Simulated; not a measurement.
# How the atoms sit in ReS₂

ReS₂ in the triclinic space group P1̄, a = 6.407 Å, b = 6.512 Å, c = 14.861 Å, α = 79.0°, β = 89.5° and γ = 61.2°. The picture shows the structure after relaxing cell and atoms with PBE.

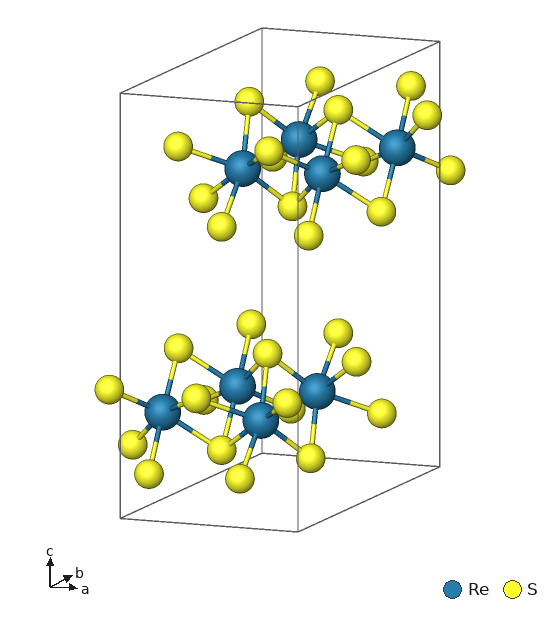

Thin lines mark the conventional cell. Atoms beyond the cell are drawn where they complete the neighbours of those inside.

Around each Re lie six S, 2.33–2.52 Å away. Each S is bound to three Re. The bonds drawn link the atoms into layers; none run from one layer to the next.

The conventional cell holds 8 formula units in 530.7 Å³, which makes a density of 6.27 g/cm³.

Measured cost: 5.1 min on 4 threads of Arm Neoverse V2, shared host (cell relaxation, PBE, ReS2, 24 atoms, k-mesh 5×5×2, cutoff 420 eV).
